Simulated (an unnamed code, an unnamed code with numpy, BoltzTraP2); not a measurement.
## Strain and the band edges of ZnCdS2

Aim: how do the band edges of ZnCdS2 move and split under small strains? The cell was relaxed beforehand at this level; its volume lies 2.5 % under that of the starting entry.

Calculated with the unnamed code; DFT PBEsol, scalar-relativistic, plane waves, PAW.

## (1) The starting structure

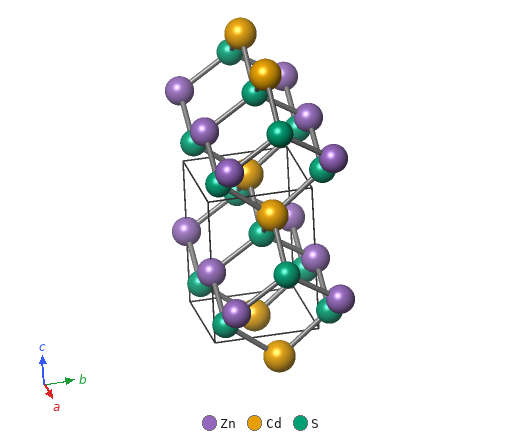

The starting structure, seen from a free direction (zinc purple, cadmium orange, sulfur teal). 2×1×2 cells are drawn. Some periodic images of atoms are drawn too.

## (2) Tight relaxation

The runs that follow take small differences, which need a base closer to rest than an ordinary relaxation gives.

File input.yaml:

```yaml
crystal:
  lattice:
    - [3.9270089582, 0.0, 0.0]
    - [0.0, 3.9270089582, 0.0]
    - [0.0, 0.0, 5.6555104247]
  atoms:
    - { symbol: Zn, position: [0.0, 0.0, 0.5] }
    - { symbol: Cd, position: [0.5, 0.5, 0.0] }
    - { symbol: S, position: [0.5, 0.0, 0.2753523338] }
    - { symbol: S, position: [0.0, 0.5, 0.7246476662] }
kpoints:
  mp_grid: { grid: [8, 8, 6] }
hamiltonian:
  xc: pbesol
scf:
  occupations: { method: fixed }
output:
  forces: true
  stress: true
  eigenvalues: true
  write_density: true
  write_potential: true
  elf: true
  volumetric_format: npy
relax:
  adjacent_minimum: "off"
  f_tol: 0.001
  max_steps: 60
  cell: { stress_tol: 0.01 }
```

The run is started by

```bash
> dft run input.yaml --threads 2 --pin off --max-ram 5120MiB --backend cpu --events-out ev --progress --plain --runs-dir out
```

Numbers of over 12 decimals in the logs are rounded to 6 here.

The program printed:

```text
Engine: dft, aarch64-unknown-linux-gnu
Pseudopotentials: kind: paw
Pseudopotential: Zn, paw, valence charge 12, recommended cutoff 420 eV (normal), Zn.paw
Pseudopotential: Cd, paw, valence charge 20, recommended cutoff 420 eV (normal), Cd.paw
Pseudopotential: S, paw, valence charge 6, recommended cutoff 420 eV (normal), S.paw
Functional definition: PBEsol
  exchange = pbesol_x
[...]
F+E_penalty+E_count = -13237.60024326 eV   max|allowed force component| = 5.330e-5 eV/Å   (the final SCF, on the basis selected at the relaxed cell)
  cell:  # Å, volume = 87.2209 Å³
    - [3.927505, 0.0, 0]
    - [0.0, 3.927505, 0.0]
    - [0, 0.0, 5.654410]
  atoms:
    - { symbol: Zn, position: [0, 0.0, 0.5] }
    - { symbol: Cd, position: [0.5, 0.5, 0.0] }
    - { symbol: S, position: [0.5, 0.0, 0.275382] }
    - { symbol: S, position: [0, 0.5, 0.724618] }
[key lines of the parts left out:]
SCF converged after 5 iterations
Free energy (F): -13237.600243 eV
Fermi energy:    6.637504 eV
P = ⅓ Tr σ = -0.0003 GPa (-0.003 kbar)
```

Elapsed: 25 s, on 2 threads of Arm Neoverse V2, shared host; peak memory 0.42 GiB; 50 s of CPU time.

Little changed from the start: no atom moved by 0.005 Å and no cell edge by 0.1 %.

This step gave:

```
free energy                         : -13237.6002 eV
pressure                            : -2.74e-4 GPa
energy per atom                     : -3309.4001 eV
volume per atom                     : 21.81 Å³
VBM k                               : 0, 0, 0
CBM k                               : 0, 0, 0
gap on the ground-state mesh        : 1.377 eV
direct gap on the ground-state mesh : 1.377 eV
```

## (3) Curvature at the band edges

Central differences along 13 directions give the curvature at each extremum. Two step lengths are used, which the caption names.

File input.yaml:

```yaml
crystal:
  lattice:
    - [3.9275049747, 0.0, 0.0]
    - [0.0, 3.9275049747, 0.0]
    - [0.0, 0.0, 5.6544103619]
  atoms:
    - { symbol: Zn, position: [0.0, 0.0, 0.5] }
    - { symbol: Cd, position: [0.5, 0.5, 0.0] }
    - { symbol: S, position: [0.5, 0.0, 0.2753819917] }
    - { symbol: S, position: [0.0, 0.5, 0.7246180083] }
kpoints:
  mp_grid: { grid: [8, 8, 6] }
hamiltonian:
  xc: pbesol
scf:
  occupations: { method: gaussian, width: 0.01 }
  n_extra_bands: 10
output:
  eigenvalues: true
  eigenstates:
    kpoints:
      - [0.0, 0.0, 0.0]
      - [0.005000655, 0.0, 0.0]
      - [0.0, 0.005000655, 0.0]
      - [0.0, 0.0, 0.007199419]
      - [0.003535997, 0.003535997, 0.0]
      - [0.003535997, -0.003535997, 0.0]
      - [0.003535997, 0.0, 0.005090758]
      - [0.003535997, 0.0, -0.005090758]
      [... 98 more points cut here ...]
checkpoint:
  read: start.run
  write: ck
  compress: false
  write_wavefunctions: false
  write_every: 100000
```

The program printed:

```text
Warning: checkpoint.read: basis.xc_grid differs: saved 2, current 1 (points along each axis for each point of the dense box; where the key is left out runs that use forces, runs that use the stress, dielectric runs by a finite field, finite-displacement phonons, runs of phonons.displacement_patterns under a GGA or a meta-GGA, phonons by method: dfpt, dielectric runs by the response, runs on support functions, runs on [...]
[...]
--- Band table (eV; the first three rows and the last of 60) ---
  k-point 0: bands = [... 18 lower, 4.4507, 6.4601, 6.6375, 6.6375, 8.0140, 10.0342, 10.7264, 12.9898, ... 6 higher]
  k-point 1: bands = [... 18 lower, 4.5649, 5.8873, 6.4654, 6.4654, 8.6494, 10.1290, 10.7868, 12.6665, ... 6 higher]
  k-point 2: bands = [... 18 lower, 4.8703, 4.9601, 6.0524, 6.0524, 9.6927, 10.3961, 10.8797, 11.9772, ... 6 higher]
  k-point 59: bands = [... 18 lower, 3.9438, 4.0021, 4.0021, 4.1491, 12.0007, 12.0007, 12.1039, 12.4862, ... 6 higher]
[key lines of the parts left out:]
SCF converged after 3 iterations
Free energy (F): -13237.600337 eV
Fermi energy:    7.325796 eV
```

Elapsed: 19 s, on 2 threads; peak memory 0.42 GiB.

This step gave:

- free energy: -13237.6003 eV
- gap: 1.377 eV
- least direct gap at the extrema: 1.377 eV

Principal masses from central differences at 0.008 and 0.03 1/Å; none where several bands meet, where no mass tensor could be fitted or where the gap at the point is too small for a parabola. Band extrema:

```tsv
band	point	k1	k2	k3	valleys in the zone	degeneracy	E - E_VBM (eV)	direct gap there (eV)	m1 (m_e)	m2 (m_e)	m3 (m_e)	DOS mass of one valley (m_e)	conductivity mass (m_e)	non-parabolicity (1/eV)
conduction	Γ	0	0	0	1	1	1.377	1.377	0.136	0.136	0.149	0.14	0.14	-
valence	Γ	0	0	0	1	2	0	1.377	-	-	-	-	-	-
```

The refined gap is 1.377 eV, within a few meV of the value on the ground-state mesh.

## (4) Strained cell: uniform, +0.5 %

Uniform scaling of the cell gives the volume potentials and the stiffness against it.

The cell differs from the one that the last finished run ended in (a 3.928 → 3.947 Å, b 3.928 → 3.947 Å, c 5.654 → 5.683 Å).

File input.yaml:

```yaml
crystal:
  lattice:
    - [3.9471424995, 0.0, 0.0]
    - [0.0, 3.9471424995, 0.0]
    - [0.0, 0.0, 5.6826824137]
  atoms:
    - { symbol: Zn, position: [0.0, 0.0, 0.5] }
    - { symbol: Cd, position: [0.5, 0.5, 0.0] }
    - { symbol: S, position: [0.5, 0.0, 0.2753819917] }
    - { symbol: S, position: [0.0, 0.5, 0.7246180083] }
kpoints:
  mp_grid: { grid: [6, 6, 4] }
hamiltonian:
  xc: pbesol
scf:
  occupations: { method: gaussian, width: 0.01 }
  n_extra_bands: 8
output:
  forces: true
  stress: true
  eigenvalues: true
  eigenstates: { kpoints: [[0.0, 0.0, 0.0], [0.0, 0.0, 0.0]] }
  write_potential: true
  volumetric_format: npy
relax:
  adjacent_minimum: "off"
  f_tol: 0.002
  max_steps: 30
```

The program printed:

```text
[...]
k-point 29: bands = [... 18 lower, 3.7976, 3.8655, 3.8655, 3.9952, 11.7966, 11.7966, 11.8305, 12.2210, ... 4 higher]
--- Relaxed structure (2 steps of the walk, 2 accepted, 0 SCFs on fresh bases) ---
  F+E_penalty+E_count = -13237.59383085 eV   max|allowed force component| = 1.836e-3 eV/Å
  atoms:
    - { symbol: Zn, position: [0, 0.0, 0.5] }
    - { symbol: Cd, position: [0.5, 0.5, 0.0] }
    - { symbol: S, position: [0.5, 0.0, 0.275243] }
    - { symbol: S, position: [0, 0.5, 0.724757] }
[key lines of the parts left out:]
SCF converged after 4 iterations
Free energy (F): -13237.593831 eV
Fermi energy:    7.097437 eV
P = ⅓ Tr σ = -1.0020 GPa (-10.020 kbar)
```

Elapsed: 8.9 s, on 2 threads; peak memory 0.37 GiB.

No atom moved by 0.005 Å in the relaxation.

From the run's Fermi level; bands 1 to 22 are filled. Levels at the listed points:

```tsv
k1	k2	k3	band 20 (eV)	band 21 (eV)	band 22 (eV)	band 23 (eV)	band 24 (eV)	band 25 (eV)
0	0	0	-0.839	-0.6664	-0.6664	0.6664	2.754	3.417
0	0	0	-0.839	-0.6664	-0.6664	0.6664	2.754	3.417
```

The pressure is -1.00 GPa.

## (5) Strained cell: uniform, -0.5 %

The same strain reversed: the difference of the two runs gives the linear term.

The cell differs from the one that the last finished run ended in (a 3.947 → 3.908 Å, b 3.947 → 3.908 Å, c 5.683 → 5.626 Å).

Edit input.yaml of step 4 so:

```diff
@@ -2,5 +2,5 @@
   lattice:
-    - [3.9471424995, 0.0, 0.0]
-    - [0.0, 3.9471424995, 0.0]
-    - [0.0, 0.0, 5.6826824137]
+    - [3.9078674498, 0.0, 0.0]
+    - [0.0, 3.9078674498, 0.0]
+    - [0.0, 0.0, 5.6261383101]
   atoms:
```

The program printed:

```text
[...]
Crystal: 4 atoms, lattice volume = 85.919 Å³
Basis set: ecut = 420 eV, 1699 PW (Γ), exchange–correlation on 54×54×80 points (8 copies of the dense FFT grid, shifted against one another)
Bands: 30, of which v1, the nominal top of the filled ones, is band 22 counted from 1 (21 counted from 0)
Symmetry: 8 space group operations
[...]
k-point 29: bands = [... 18 lower, 4.0951, 4.1427, 4.1427, 4.3086, 12.2101, 12.2101, 12.3824, 12.7577, ... 4 higher]
--- Relaxed structure (3 steps of the walk, 3 accepted, 0 SCFs on fresh bases) ---
  F+E_penalty+E_count = -13237.59363590 eV   max|allowed force component| = 8.334e-6 eV/Å
  atoms:
    - { symbol: Zn, position: [0, 0.0, 0.5] }
    - { symbol: Cd, position: [0.5, 0.5, 0.0] }
    - { symbol: S, position: [0.5, 0.0, 0.275559] }
    - { symbol: S, position: [0, 0.5, 0.724441] }
[key lines of the parts left out:]
SCF converged after 3 iterations
Free energy (F): -13237.593636 eV
Fermi energy:    7.560646 eV
P = ⅓ Tr σ = 1.0822 GPa (10.822 kbar)
```

Wall time 12 s (2 threads); peak memory 0.37 GiB.

Hardly anything moved in the relaxation; the energy changed by under 0.2 meV an atom.

From the run's Fermi level; bands 1 to 22 are filled. Levels at the listed points:

```tsv
k1	k2	k3	band 20 (eV)	band 21 (eV)	band 22 (eV)	band 23 (eV)	band 24 (eV)	band 25 (eV)
0	0	0	-0.8929	-0.7096	-0.7096	0.7095	2.661	3.381
0	0	0	-0.8929	-0.7096	-0.7096	0.7095	2.661	3.381
```

The pressure is 1.08 GPa.

## (6) Strained cell: along x, +0.5 %

A stretch along x gives the potentials and stresses for that axis.

The cell differs from the one that the last finished run ended in (a 3.908 → 3.947 Å, b 3.908 → 3.928 Å, c 5.626 → 5.654 Å).

Edit input.yaml of step 5 so:

```diff
@@ -2,5 +2,5 @@
   lattice:
-    - [3.9078674498, 0.0, 0.0]
-    - [0.0, 3.9078674498, 0.0]
-    - [0.0, 0.0, 5.6261383101]
+    - [3.9471424995, 0.0, 0.0]
+    - [0.0, 3.9275049747, 0.0]
+    - [0.0, 0.0, 5.6544103619]
   atoms:
```

The program printed:

```text
[...]
Crystal: 4 atoms, lattice volume = 87.657 Å³
Basis set: ecut = 420 eV, 1719 PW (Γ), exchange–correlation on 54×54×80 points (8 copies of the dense FFT grid, shifted against one another)
Bands: 30, of which v1, the nominal top of the filled ones, is band 22 counted from 1 (21 counted from 0)
Symmetry: 4 space group operations
[...]
k-point 47: bands = [... 18 lower, 3.8955, 3.9514, 3.9588, 4.1012, 11.9382, 11.9441, 12.0210, 12.4078, ... 4 higher]
--- Relaxed structure (5 steps of the walk, 5 accepted, 0 SCFs on fresh bases) ---
  F+E_penalty+E_count = -13237.59729061 eV   max|allowed force component| = 9.869e-4 eV/Å
  atoms:
    - { symbol: Zn, position: [0.0, 0.0, 0.499594] }
    - { symbol: Cd, position: [0.5, 0.5, -0.000549679] }
    - { symbol: S, position: [0.5, 0.0, 0.275820] }
    - { symbol: S, position: [0.0, 0.5, 0.725135] }
[key lines of the parts left out:]
SCF converged after 2 iterations
Free energy (F): -13237.597291 eV
Fermi energy:    7.254276 eV
P = ⅓ Tr σ = -0.3367 GPa (-3.367 kbar)
```

The job ended after 29 s (2 threads; peak memory 0.4 GiB; 57 s of CPU time).

Hardly anything moved in the relaxation; the energy changed by under 0.2 meV an atom.

From the run's Fermi level; bands 1 to 22 are filled. Levels at the listed points:

```tsv
k1	k2	k3	band 20 (eV)	band 21 (eV)	band 22 (eV)	band 23 (eV)	band 24 (eV)	band 25 (eV)
0	0	0	-0.8567	-0.6993	-0.6765	0.6765	2.71	3.389
0	0	0	-0.8567	-0.6993	-0.6765	0.6765	2.71	3.389
```

## (7) Strained cell: along x, -0.5 %

The same strain reversed: the difference of the two runs gives the linear term.

The cell differs from the one that the last finished run ended in (a 3.947 → 3.908 Å).

Edit input.yaml of step 6 so:

```diff
@@ -2,3 +2,3 @@
   lattice:
-    - [3.9471424995, 0.0, 0.0]
+    - [3.9078674498, 0.0, 0.0]
     - [0.0, 3.9275049747, 0.0]
```

The program printed:

```text
[...]
Crystal: 4 atoms, lattice volume = 86.785 Å³
Basis set: ecut = 420 eV, 1699 PW (Γ), exchange–correlation on 54×54×80 points (8 copies of the dense FFT grid, shifted against one another)
Bands: 30, of which v1, the nominal top of the filled ones, is band 22 counted from 1 (21 counted from 0)
[... 1 set-up line as in the run before ...]
[...]
--- Relaxed structure (4 steps of the walk, 4 accepted, 0 SCFs on fresh bases) ---
  F+E_penalty+E_count = -13237.59720970 eV   max|allowed force component| = 5.991e-4 eV/Å
  atoms:
    - { symbol: Zn, position: [1.0046228762931968e-19, 0.0, 0.500417] }
    - { symbol: Cd, position: [0.5, 0.5, 0.000570101] }
    - { symbol: S, position: [0.5, 0.0, 0.274917] }
    - { symbol: S, position: [-1.25815937251343e-19, 0.5, 0.724096] }
[key lines of the parts left out:]
SCF converged after 5 iterations
Free energy (F): -13237.597210 eV
Fermi energy:    7.411017 eV
P = ⅓ Tr σ = 0.3498 GPa (3.498 kbar)
```

Run time: 26 s. Hardware: 2 threads; peak memory 0.4 GiB.

No atom moved by 0.005 Å in the relaxation.

From the run's Fermi level; bands 1 to 22 are filled. Levels at the listed points:

```tsv
k1	k2	k3	band 20 (eV)	band 21 (eV)	band 22 (eV)	band 23 (eV)	band 24 (eV)	band 25 (eV)
0	0	0	-0.8865	-0.7111	-0.6876	0.6876	2.69	3.405
0	0	0	-0.8865	-0.7111	-0.6876	0.6876	2.69	3.405
```

## (8) Strained cell: along z, +0.5 %

A stretch along z gives the potentials and stresses for that axis.

The cell differs from the one that the last finished run ended in (a 3.908 → 3.928 Å, c 5.654 → 5.683 Å).

Edit input.yaml of step 7 so:

```diff
@@ -2,5 +2,5 @@
   lattice:
-    - [3.9078674498, 0.0, 0.0]
+    - [3.9275049747, 0.0, 0.0]
     - [0.0, 3.9275049747, 0.0]
-    - [0.0, 0.0, 5.6544103619]
+    - [0.0, 0.0, 5.6826824137]
   atoms:
```

The program printed:

```text
[...]
Crystal: 4 atoms, lattice volume = 87.657 Å³
Basis set: ecut = 420 eV, 1723 PW (Γ), exchange–correlation on 54×54×80 points (8 copies of the dense FFT grid, shifted against one another)
Bands: 30, of which v1, the nominal top of the filled ones, is band 22 counted from 1 (21 counted from 0)
[... 1 set-up line as in the run before ...]
[...]
k-point 29: bands = [... 18 lower, 3.8951, 3.9601, 3.9601, 4.0917, 11.9154, 11.9154, 11.9966, 12.3766, ... 4 higher]
--- Relaxed structure (2 steps of the walk, 2 accepted, 0 SCFs on fresh bases) ---
  F+E_penalty+E_count = -13237.59730284 eV   max|allowed force component| = 1.316e-3 eV/Å
  atoms:
    - { symbol: Zn, position: [0, 0.0, 0.5] }
    - { symbol: Cd, position: [0.5, 0.5, 0.0] }
    - { symbol: S, position: [0.5, 0.0, 0.275289] }
    - { symbol: S, position: [0, 0.5, 0.724711] }
[key lines of the parts left out:]
SCF converged after 4 iterations
Free energy (F): -13237.597303 eV
Fermi energy:    7.251950 eV
P = ⅓ Tr σ = -0.3480 GPa (-3.480 kbar)
```

The job ended after 8.9 s (2 threads; peak memory 0.37 GiB; 17 s of CPU time).

From the run's Fermi level; bands 1 to 22 are filled. Levels at the listed points:

```tsv
k1	k2	k3	band 20 (eV)	band 21 (eV)	band 22 (eV)	band 23 (eV)	band 24 (eV)	band 25 (eV)
0	0	0	-0.8685	-0.6777	-0.6777	0.6776	2.734	3.433
0	0	0	-0.8685	-0.6777	-0.6777	0.6776	2.734	3.433
```

## (9) Strained cell: along z, -0.5 %

The opposite sign, so that central differences cancel the even orders.

The cell differs from the one that the last finished run ended in (c 5.683 → 5.626 Å).

Edit input.yaml of step 8 so:

```diff
@@ -4,3 +4,3 @@
     - [0.0, 3.9275049747, 0.0]
-    - [0.0, 0.0, 5.6826824137]
+    - [0.0, 0.0, 5.6261383101]
   atoms:
```

The program printed:

```text
[...]
Crystal: 4 atoms, lattice volume = 86.785 Å³
Basis set: ecut = 420 eV, 1715 PW (Γ), exchange–correlation on 54×54×80 points (8 copies of the dense FFT grid, shifted against one another)
Bands: 30, of which v1, the nominal top of the filled ones, is band 22 counted from 1 (21 counted from 0)
[... 1 set-up line as in the run before ...]
[...]
k-point 29: bands = [... 18 lower, 3.9948, 4.0457, 4.0457, 4.2090, 12.0882, 12.0882, 12.2129, 12.5984, ... 4 higher]
--- Relaxed structure (2 steps of the walk, 2 accepted, 0 SCFs on fresh bases) ---
  F+E_penalty+E_count = -13237.59741198 eV   max|allowed force component| = 1.473e-3 eV/Å
  atoms:
    - { symbol: Zn, position: [0, 0.0, 0.500000] }
    - { symbol: Cd, position: [0.5, 0.5, 0] }
    - { symbol: S, position: [0.5, 0.0, 0.275484] }
    - { symbol: S, position: [0, 0.5, 0.724516] }
[key lines of the parts left out:]
SCF converged after 4 iterations
Free energy (F): -13237.597412 eV
Fermi energy:    7.401941 eV
P = ⅓ Tr σ = 0.3613 GPa (3.613 kbar)
```

Wall time 8.9 s (2 threads); peak memory 0.37 GiB.

From the run's Fermi level; bands 1 to 22 are filled. Levels at the listed points:

```tsv
k1	k2	k3	band 20 (eV)	band 21 (eV)	band 22 (eV)	band 23 (eV)	band 24 (eV)	band 25 (eV)
0	0	0	-0.8631	-0.6982	-0.6982	0.6982	2.682	3.366
0	0	0	-0.8631	-0.6982	-0.6982	0.6982	2.682	3.366
```

## (10) Deformation potentials

Levels of different cells share no zero. Differences between bands need none; single edges are taken against the potential at the nuclei and a deep semicore band.

This step: DFT PBEsol, scalar-relativistic, plane waves, PAW (unnamed code with numpy post-processing).

This step gave:

```yaml
modulus_for_uniform_scaling_voigt: 69.5 GPa
conduction_volume_potential: -5.166 eV, from the deepest semicore band
valence_volume_potential: -2.292 eV, from the deepest semicore band
longitudinal_constants: 108.2, 108.2, 92.4 GPa, along x, y and z of the run's Cartesian frame, ions relaxed
effective_acoustic_potentials: 5.11, 2.76 eV, electrons and holes, as the scattering model takes them: the volume part, with a shear part where a uniaxial potential or b and d were obtained; below cubic symmetry the r.m.s. over the strain directions that were run, each counted once
bulk_modulus: 69.4 GPa
volume_deformation_potential_of_the_gap: -2.875 eV, dE_gap/dlnV
pressure_coefficient_of_the_gap: 40.2 meV/GPa
```

Central differences at +-0.005; hydro per unit volume strain; mean over a degenerate set; potential at the nuclei: smooth potential under a Gaussian of 0.2 Å, mean over atoms; neither reference gives absolute potentials. Deformation, by row:

```tsv
strain	band	point	kx (Å⁻¹)	ky (Å⁻¹)	kz (Å⁻¹)	dE/d(strain), from the electrostatic potential at the nuclei (eV)	the same from the deepest semicore band (eV)	lowest branch less the mean (eV)	highest branch less the mean (eV)
hydro	conduction	Γ	0	0	0	-5.637	-5.166	-	-
hydro	valence	Γ	0	0	0	-2.762	-2.292	0	0
xx	conduction	Γ	0	0	0	-5.552	-5.281	-	-
xx	valence	Γ	0	0	0	-3.296	-3.025	-2.316	2.316
zz	conduction	Γ	0	0	0	-5.798	-4.932	-	-
zz	valence	Γ	0	0	0	-1.691	-0.825	0	0
```

One per cent more volume, by uniform scaling, moves the gap of 1.38 eV by -29 meV.

## (11) Summary of results

```yaml
modulus_for_uniform_scaling_voigt: 69.5 GPa
conduction_volume_potential: -5.166 eV, from the deepest semicore band
valence_volume_potential: -2.292 eV, from the deepest semicore band
longitudinal_constants: 108.2, 108.2, 92.4 GPa, along x, y and z of the run's Cartesian frame, ions relaxed
effective_acoustic_potentials: 5.11, 2.76 eV, electrons and holes, as the scattering model takes them: the volume part, with a shear part where a uniaxial potential or b and d were obtained; below cubic symmetry the r.m.s. over the strain directions that were run, each counted once
bulk_modulus: 69.4 GPa
volume_deformation_potential_of_the_gap: -2.875 eV, dE_gap/dlnV
pressure_coefficient_of_the_gap: 40.2 meV/GPa
```

The gap changes by -2.88 eV per unit of uniform volume strain, and by 40 meV per GPa of hydrostatic pressure. Uniform shrinking of the cell opens the gap. Differences between bands need no reference. Shifts of a single edge depend on the reference, and neither one used here is absolute. Spin–orbit coupling is left out, which can shift and split bands of the heavier elements.

[Launcher and loader lines and one remark on files are left out of these logs.]

[Logs are printed without paths, hosts, clocks, repeated set-up lines and the standing remarks that a program may print on its own settings, such as how far it seeks lower states.]

[Hosts, paths, dates, database ids (printed as entryN), source tags and the programs' standing remarks are cut or masked in the printed files.]
